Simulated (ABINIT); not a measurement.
Run report: Ti$_{2}$O, phonon calculation (part 1 of 2)

System: Ti$_{2}$O (P-3m1, 3 atoms in the cell).
Method: Kohn-Sham DFT of a periodic cell, PBEsol, PseudoDojo NC SR PBEsol v0.4.1 standard, no spin polarisation (ABINIT 10.8.3).

The structure derives from an entry of the Crystallography Open Database.

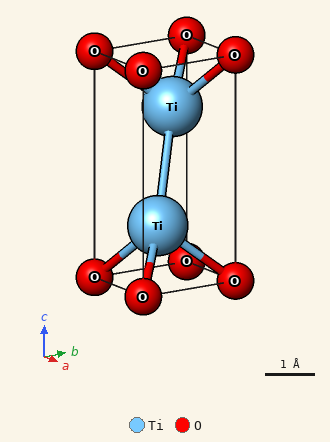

Fig. 1: The structure (ball-and-stick view of the cell of the calculation, seen slightly off an axis). An atom can appear more than once, as a periodic image.

Input
```
# Datasets
ndtset 2

# Pseudopotentials
pp_dirpath "./"
pseudos "Ti.upf, O.upf"

# Structure
acell 2.95499898 2.9549989758 4.71484791 Angstrom
rprim
     1.0000000000     0.0000000000     0.0000000000
    -0.5000000007     0.8660254034     0.0000000000
     0.0000000000     0.0000000000     1.0000000000
ntypat 2
znucl 22 8
natom 3
typat 1 1 2
chkprim 0
chksymtnons 0
tolsym 1.0e-6
xred
            1/3            2/3   0.7374771400
            2/3            1/3   0.2625228600
            0.0            0.0            0.0

# Plane-wave basis
ecut 42.0
ecutsm 0.5

# k points
ngkpt 8 8 4
nshiftk 1
shiftk 0.0 0.0 0.5

# Exchange and correlation
ixc -116133

# Bands and occupations
nband 23
occopt 3
tsmear 0.00183747

# SCF cycle
nstep 80

# Output
prteig 0
prtebands 0
prtwf 0
prtden 0
prtpot 0

# Dataset 1: ground state
kptopt1 1
tolvrs1 1.0e-15
prtwf1 1
tolwfr1 1.0e-14
nbdbuf1 4
nline1 6

# Dataset 2: response at q = 0 to atomic displacements
rfphon2 1
rfatpol2 1 3
rfdir2 1 1 1
getwfk2 1
kptopt2 2
nqpt2 1
qpt2 0.0 0.0 0.0
tolvrs2 1.0e-10
```

File mrgddb.in
```
merged_DDB
Ti2O
2
runo_DS1_DDB
runo_DS2_DDB
```

File anaddb.abi
```
ddb_filepath "merged_DDB"
output_file "anaddb.abo"
outdata_prefix "ana"
asr 1
chneut 0
dipdip 0
dieflag 0
enunit 0
eivec 1
nph1l 1
qph1l 0.0 0.0 0.0 1.0
```

Launch command:
```bash
mpirun --bind-to none -np 4 abinit run.abi > log 2>&1
mrgddb < mrgddb.in > mrgddb.log 2>&1
anaddb anaddb.abi > anaddb.log 2>&1
```

The program's output
```
.Version 10.8.3 of ABINIT
 DATASET    1 : space group P-3 m 1 (#164); Bravais hP (primitive hexag.)
================================================================================
 Values of the parameters that define the memory need for DATASET  1.
     intxc =       0    ionmov =       0      iscf =       7    lmnmax =       6
     lnmax =       6     mgfft =      54  mpssoang =       3    mqgrid =    3001
     natom =       3  nloc_mem =       1    nspden =       1   nspinor =       1
    nsppol =       1      nsym =      12    n1xccc =    2501    ntypat =       2
    occopt =       3   xclevel =       2
       mpw =        3143          nfft =       69984          nkpt =          30
================================================================================
================================================================================

 DATASET    2 : space group P-3 m 1 (#164); Bravais hP (primitive hexag.)
================================================================================
 Values of the parameters that define the memory need for DATASET  2 (RF).
     intxc =       0      iscf =       7    lmnmax =       6     lnmax =       6
     mgfft =      54  mpssoang =       3    mqgrid =    3001     natom =       3
  nloc_mem =       1    nspden =       1   nspinor =       1    nsppol =       1
      nsym =      12    n1xccc =    2501    ntypat =       2    occopt =       3
   xclevel =       2
      nfft =       69984          nkpt =         128
================================================================================
================================================================================

--------------------------------------------------------------------------------
------------- Echo of variables that govern the present computation ------------
--------------------------------------------------------------------------------
 -outvars: echo values of preprocessed input variables --------
            acell      5.5841387745E+00  5.5841387666E+00  8.9097712752E+00 Bohr
              amu      4.78800000E+01  1.59994000E+01
          chkprim           0
      chksymtnons           0
             ecut      4.20000000E+01 Hartree
           ecutsm      5.00000000E-01 Hartree
           getwfk1          0
           getwfk2          1
              ixc     -116133
           jdtset        1    2
                       outvar_i_n : Printing only first  50 k-points.
           kptopt1          1
           kptopt2          2
         kptrlatt        8    0    0      0    8    0      0    0    4
          kptrlen      3.56390851E+01
            natom           3
            nband1         23
            nband2         23
           nbdbuf1          4
           nbdbuf2          2
           ndtset           2
            ngfft          36      36      54
             nkpt1         30
             nkpt2        128
            nline1          6
            nline2          4
             nqpt1          0
             nqpt2          1
            nstep          80
             nsym          12
           ntypat           2
                       prtocc : prtvol=0, do not print more k-points.
           occopt           3
        optdriver1          0
        optdriver2          1
           prtden           0
        prtebands           0
           prteig           0
            prtwf1          1
            prtwf2          0
           rfphon1          0
           rfphon2          1
            rprim      1.0000000000E+00  0.0000000000E+00  0.0000000000E+00
                      -5.0000000070E-01  8.6602540340E-01  0.0000000000E+00
                       0.0000000000E+00  0.0000000000E+00  1.0000000000E+00
           shiftk      0.00000000E+00  0.00000000E+00  5.00000000E-01
          spgroup         164
           tolsym      1.00000000E-06
           tolvrs1     1.00000000E-15
           tolvrs2     1.00000000E-10
           tolwfr1     1.00000000E-14
           tolwfr2     0.00000000E+00
           tsmear      1.83747000E-03 Hartree
            typat      1  1  2
                       outvars : Printing only first  50 k-points.
           xangst      2.1000333454E-11  1.7060694534E+00  3.4770925522E+00
                       1.4774994900E+00  8.5303472669E-01  1.2377553578E+00
                       0.0000000000E+00  0.0000000000E+00  0.0000000000E+00
            xcart      3.9684878780E-11  3.2240040187E+00  6.5707526381E+00
                       2.7920693873E+00  1.6120020093E+00  2.3390186371E+00
                       0.0000000000E+00  0.0000000000E+00  0.0000000000E+00
             xred      3.3333333333E-01  6.6666666667E-01  7.3747714000E-01
                       6.6666666667E-01  3.3333333333E-01  2.6252286000E-01
                       0.0000000000E+00  0.0000000000E+00  0.0000000000E+00
            znucl       22.00000    8.00000

================================================================================

 chkinp: Checking input parameters for consistency, jdtset=   1.

 chkinp: Checking input parameters for consistency, jdtset=   2.

================================================================================
== DATASET  1 ==================================================================

--- !DatasetInfo
iteration_state: {dtset: 1, }
dimensions: {natom: 3, nkpt: 30, mband: 23, nsppol: 1, nspinor: 1, nspden: 1, mpw: 3143, }
cutoff_energies: {ecut:  42.0, pawecutdg:  -1.0, }
electrons: {nelect:   3.00000000E+01, charge:   0.00000000E+00, occopt:   3.00000000E+00, tsmear:   1.83747000E-03, }
meta: {optdriver: 0, ionmov: 0, optcell: 0, iscf: 7, paral_kgb: 0, }
...

 Real(R)+Recip(G) space primitive vectors, cartesian coordinates (Bohr,Bohr^-1):
 R(1)=  5.5841388  0.0000000  0.0000000  G(1)=  0.1790786  0.1033911  0.0000000
 R(2)= -2.7920694  4.8360060  0.0000000  G(2)=  0.0000000  0.2067822  0.0000000
 R(3)=  0.0000000  0.0000000  8.9097713  G(3)=  0.0000000  0.0000000  0.1122363
 Unit cell volume ucvol=  2.4060774E+02 bohr^3
 Angles (23,13,12)=  9.00000000E+01  9.00000000E+01  1.20000000E+02 degrees

 getcut: wavevector=  0.0000  0.0000  0.0000  ngfft=  36  36  54
         ecut(hartree)=     42.000   => boxcut(ratio)=   2.07748

--- Pseudopotential description ------------------------------------------------
- pspini: atom type   1  psp file is ./Ti.upf
  22.00000  12.00000  180301                  znucl, zion, pspdat
12 -116133 2 -1 1586                          pspcod,pspxc,lmax,lloc,mmax
     nproj     2     2     2

- pspini: atom type   2  psp file is ./O.upf
   8.00000   6.00000  180301                  znucl, zion, pspdat
12 -116133 2 -1 936                           pspcod,pspxc,lmax,lloc,mmax
     nproj     2     2     1

   1.07302515E+03                                ecore*ucvol(ha*bohr**3)
--------------------------------------------------------------------------------

================================================================================

--- !BeginCycle
iteration_state: {dtset: 1, }
solver: {iscf: 7, nstep: 80, nline: 6, wfoptalg: 0, }
tolerances: {tolwfr: 1.00E-14, tolvrs: 1.00E-15, }
...

     iter   Etot(hartree)      deltaE(h)  residm     vres2
 ETOT  1  -135.05757013223    -1.351E+02 6.684E-02 4.481E+02
 ETOT  2  -134.85518567682     2.024E-01 3.565E-04 1.975E+03
 ETOT  3  -135.21164306952    -3.565E-01 4.627E-03 3.471E+01
 ETOT  4  -135.21676867970    -5.126E-03 1.139E-04 7.762E-01
 ETOT  5  -135.21693375102    -1.651E-04 3.430E-06 1.720E-01
 ETOT  6  -135.21695433675    -2.059E-05 2.325E-07 1.083E-02
 ETOT  7  -135.21695560663    -1.270E-06 2.789E-08 5.962E-04
 ETOT  8  -135.21695569367    -8.705E-08 1.570E-09 2.070E-05
 ETOT  9  -135.21695569610    -2.433E-09 3.620E-10 3.042E-07
 ETOT 10  -135.21695569615    -4.533E-11 4.938E-11 7.533E-09
 ETOT 11  -135.21695569615    -1.137E-13 1.466E-11 6.561E-11
 ETOT 12  -135.21695569615     9.095E-13 4.128E-12 4.832E-12
 ETOT 13  -135.21695569615    -6.537E-13 1.264E-12 3.435E-14
 ETOT 14  -135.21695569615    -5.969E-13 3.685E-13 1.006E-15
 ETOT 15  -135.21695569615     9.663E-13 1.166E-13 1.003E-16
 ETOT 16  -135.21695569615    -1.052E-12 3.468E-14 1.020E-17
 ETOT 17  -135.21695569615     4.832E-13 1.119E-14 1.127E-18
 ETOT 18  -135.21695569615    -9.095E-13 9.757E-15 2.283E-18

 At SCF step   18  max residual=  9.76E-15 < tolwfr=  1.00E-14 AND vres2   =  2.28E-18 < tolvrs=  1.00E-15 =>converged.

 Cartesian components of stress tensor (hartree/bohr^3)
  sigma(1 1)=  1.11259786E-05  sigma(3 2)=  0.00000000E+00
  sigma(2 2)=  1.11260478E-05  sigma(3 1)=  0.00000000E+00
  sigma(3 3)= -1.29405390E-05  sigma(2 1)= -2.28288396E-13

--- !ResultsGS
iteration_state: {dtset: 1, }
comment   : Summary of ground state results
lattice_vectors:
- [  5.5841388,   0.0000000,   0.0000000, ]
- [ -2.7920694,   4.8360060,   0.0000000, ]
- [  0.0000000,   0.0000000,   8.9097713, ]
lattice_lengths: [   5.58414,    5.58414,    8.90977, ]
lattice_angles: [ 90.000,  90.000, 120.000, ] # degrees, (23, 13, 12)
lattice_volume:   2.4060774E+02
convergence: {deltae: -9.095E-13, res2:  2.283E-18, residm:  9.757E-15, diffor: null, }
etotal    :  -1.35216956E+02
entropy   :   0.00000000E+00
fermie    :   4.22115038E-01
cartesian_stress_tensor: # hartree/bohr^3
- [  1.11259786E-05,  -2.28288396E-13,   0.00000000E+00, ]
- [ -2.28288396E-13,   1.11260478E-05,   0.00000000E+00, ]
- [  0.00000000E+00,   0.00000000E+00,  -1.29405390E-05, ]
pressure_GPa:  -9.1318E-02
xred      :
- [  3.3333E-01,   6.6667E-01,   7.3748E-01, Ti]
- [  6.6667E-01,   3.3333E-01,   2.6252E-01, Ti]
- [  0.0000E+00,   0.0000E+00,   0.0000E+00,  O]
cartesian_forces: # hartree/bohr
- [ -0.00000000E+00,  -0.00000000E+00,   1.57367507E-03, ]
- [ -0.00000000E+00,  -0.00000000E+00,  -1.57367507E-03, ]
- [ -0.00000000E+00,  -0.00000000E+00,  -0.00000000E+00, ]
force_length_stats: {min:   0.00000000E+00, max:   1.57367507E-03, mean:   1.04911671E-03, }
...

 Integrated electronic density in atomic spheres:
 ------------------------------------------------
 Atom  Sphere_radius  Integrated_density
    1        2.00000          9.53550780
    2        2.00000          9.53550780
    3        2.00000          6.34205161
================================================================================

 ----iterations are completed or convergence reached----

 Mean square residual over all n,k,spin=   20.183E-16; max=  97.572E-16
 reduced coordinates (array xred) for    3 atoms
       0.333333333333      0.666666666667      0.737477140000
       0.666666666667      0.333333333333      0.262522860000
       0.000000000000      0.000000000000      0.000000000000
 rms dE/dt=  6.6096E-03; max dE/dt=  1.4021E-02; dE/dt below (all hartree)
    1       0.000000000000      0.000000000000     -0.014021084952
    2       0.000000000000      0.000000000000      0.014021084952
    3       0.000000000000      0.000000000000      0.000000000000

 cartesian coordinates (angstrom) at end:
    1      0.00000000002100     1.70606945337585     3.47709255220178
    2      1.47749949001050     0.85303472668793     1.23775535779822
    3      0.00000000000000     0.00000000000000     0.00000000000000

 cartesian forces (hartree/bohr) at end:
    1     -0.00000000000000    -0.00000000000000     0.00157367507191
    2     -0.00000000000000    -0.00000000000000    -0.00157367507191
    3     -0.00000000000000    -0.00000000000000    -0.00000000000000
 frms,max,avg= 7.4183754E-04 1.5736751E-03   0.000E+00  0.000E+00  0.000E+00 h/b

 cartesian forces (eV/Angstrom) at end:
    1     -0.00000000000000    -0.00000000000000     0.08092162578858
    2     -0.00000000000000    -0.00000000000000    -0.08092162578858
    3     -0.00000000000000    -0.00000000000000    -0.00000000000000
 frms,max,avg= 3.8146820E-02 8.0921626E-02   0.000E+00  0.000E+00  0.000E+00 e/A
 length scales=  5.584138774537  5.584138766600  8.909771275209 bohr
              =  2.954998980000  2.954998975800  4.714847910000 angstroms
 Fermi (or HOMO) energy (hartree) =   0.42212   Average Vxc (hartree)=  -0.46622
 Eigenvalues (hartree) for nkpt=  30  k points:
 kpt#   1, nband= 23, wtk=  0.00781, kpt=  0.0000  0.0000  0.1250 (reduced coord)
  -1.66798   -1.66319   -0.81473   -0.79029   -0.79029   -0.78714   -0.78714   -0.78707
  -0.35393    0.13123    0.18904    0.18904    0.29685    0.41267    0.44277    0.44277
   0.44371    0.46080    0.46080    0.47763    0.47763    0.57044    0.57044
      occupation numbers for kpt#   1
   2.00000    2.00000    2.00000    2.00000    2.00000    2.00000    2.00000    2.00000
   2.00000    2.00000    2.00000    2.00000    2.00000    1.98833    0.00003    0.00003
   0.00002    0.00000    0.00000    0.00000    0.00000    0.00000    0.00000
 prteigrs : prtvol=0 or 1, do not print more k-points.

--- !EnergyTerms
iteration_state     : {dtset: 1, }
comment             : Components of total free energy in Hartree
kinetic             :  5.80776339994856E+01
hartree             :  2.57649916562248E+01
xc                  : -2.15060473887764E+01
Ewald energy        : -1.02834879505482E+02
psp_core            :  4.45964519316283E+00
local_psp           : -9.75312402656039E+01
non_local_psp       : -1.64670542278177E+00
internal            : -1.35216601733771E+02
'-kT*entropy'       : -3.53962378880224E-04
total_energy        : -1.35216955696150E+02
total_energy_eV     : -3.67944080845362E+03
band_energy         : -1.37339720782771E+01
...
```
